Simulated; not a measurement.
## Single-point calculation of B2H2Cl4

B2H2Cl4, SMILES Cl[BH-]1[Cl+][BH-](Cl)[Cl+]1, computed with RKS PBE0-D4/def2-TZVPP.

The geometry comes from this level: PBE0-D4/def2-TZVP.

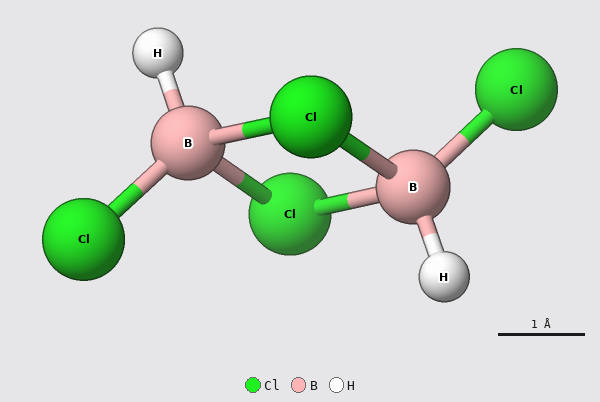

The input geometry (ball-and-stick view, seen at a tilt). Bond lengths as drawn: B–Cl 1.76 to 1.96 Å and B–H 1.19 Å.

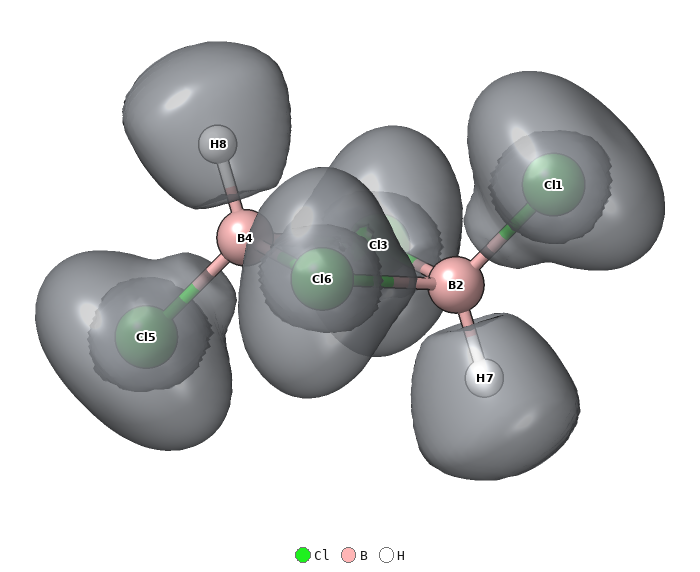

Isosurface of the ELF at 0.75 (grey), seen at a tilt. Core shells and regions of very low density are left out.

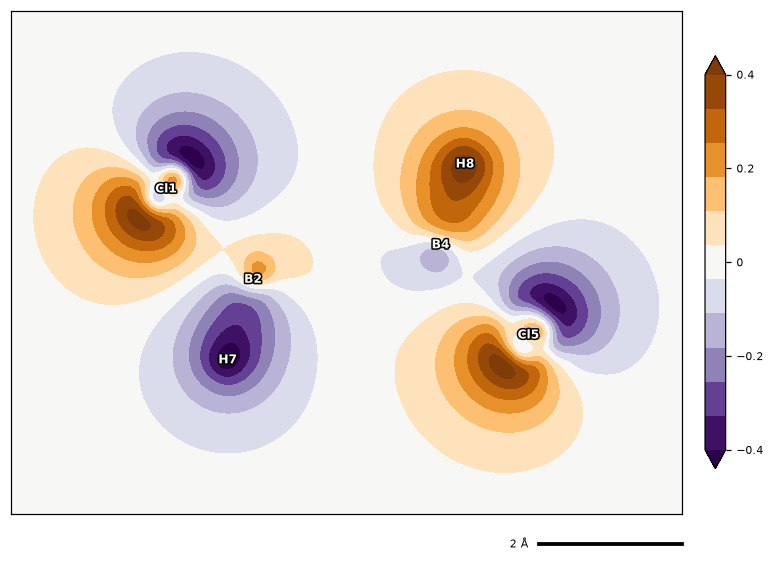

The HOMO on the plane of atoms Cl1, B2 and H7 (values in Å⁻³ᐟ²; the overall sign is arbitrary). By Hirshfeld shares it lies mainly on Cl1 (25 %), Cl5 (25 %), Cl6 (10 %), Cl3 (10 %) and H7 (10 %); it is ungerade (odd under inversion). Its energy is −8.81 eV.

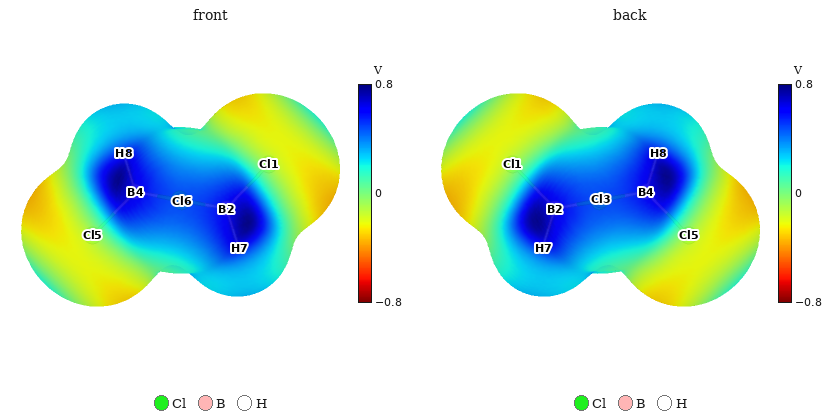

The electrostatic potential painted on the density surface at 0.001 e/bohr³, seen face on and from behind; red is negative and blue positive.

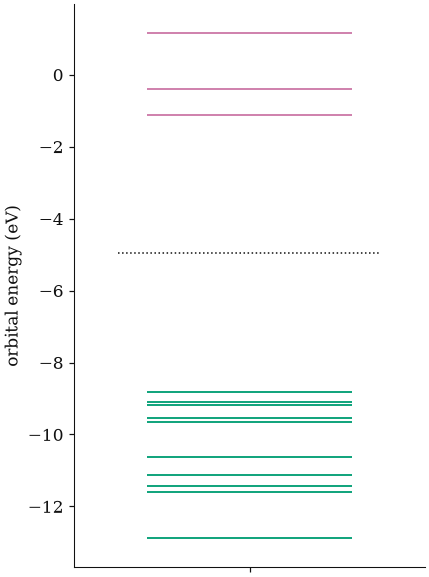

Orbital energies near the frontier; the dotted line parts filled from empty levels, and levels within 0.02 eV of each other stand side by side. Highest filled −8.81 eV, lowest empty −1.13 eV, 7.68 eV apart.

The input and output of the run follow.

### Input file
```yaml
crystal:
  periodic: [false, false, false]
  atoms:
    - {symbol: Cl, position_ang: [0.859291, 0.372635, 2.575041]}
    - {symbol: B, position_ang: [1.005375, 0.342227, 0.816277]}
    - {symbol: Cl, position_ang: [-0.414519, 1.371738, -0.063797]}
    - {symbol: B, position_ang: [-1.004203, -0.341928, -0.816097]}
    - {symbol: Cl, position_ang: [-0.875739, -0.377621, -2.576020]}
    - {symbol: Cl, position_ang: [0.423776, -1.369406, 0.053101]}
    - {symbol: H, position_ang: [2.042322, 0.638425, 0.324427]}
    - {symbol: H, position_ang: [-2.036304, -0.636070, -0.312923]}
basis:
  gaussian: {orbitals: def2-TZVPP}
hamiltonian: {xc: pbe0, dispersion: d4}
output: {orbitals: {seedname: orbitals}}
```

Run as:
```bash
dft run in.yaml --threads 4 --pin off --events-out ev --progress --plain --max-ram 10444MiB
```

### Output
```
Functional definition: PBE0
  name "PBE0"
  cite "Adamo & Barone, J. Chem. Phys. 110, 6158 (1999) doi:10.1063/1.478522"
  cite "Perdew, Burke & Ernzerhof, Phys. Rev. Lett. 77, 3865 (1996) doi:10.1103/PhysRevLett.77.3865"
  parent pbe
  parameter a = 0.25
  parameter kappa = 0.804
  parameter beta = 0.06672455060314922
  exchange = (1 - a)*pbe_x(kappa = kappa, mu = beta*pi^2/3) + a*exact_x
  correlation = pbe_c(beta = beta)
1756 factors; their error is unknown
mean field evaluation 1: about -51461.5891 eV, gradient 2.1e1 eV
mean field evaluation 2: about -51461.5438 eV, gradient 2.4e1 eV
mean field evaluation 4: about -51462.8330 eV, gradient 1.4e0 eV
mean field evaluation 8: about -51462.9663 eV, gradient 2.0e-2 eV
mean field -51462.96634724 eV, -1891.2291304098 hartree, gradient 4.3e-5 eV, S^2 0.000000; 0 other end points of the search recorded, 0 dependent functions left out
reference -51462.96637986 eV, -1891.2291316083 hartree; 40, 40 occupied and 218, 218 virtual orbitals, 1756 factors
Total energy: -51463.24135409 eV, -1891.2392367251 hartree
```

### Results in brief

```tsv
quantity	value
outcome	converged
total energy	−51463.2414 eV
mean-field energy	−51462.9664 eV
dispersion energy	−0.2750 eV
SCF solution under orbital rotations	stable
HOMO	−8.81 eV
LUMO	−1.13 eV
hardware	4 threads of Arm Neoverse V2, 23 GiB of memory available, shared host
wall time	4.4 s (CPU time 17 s)
peak memory	0.91 GiB
```
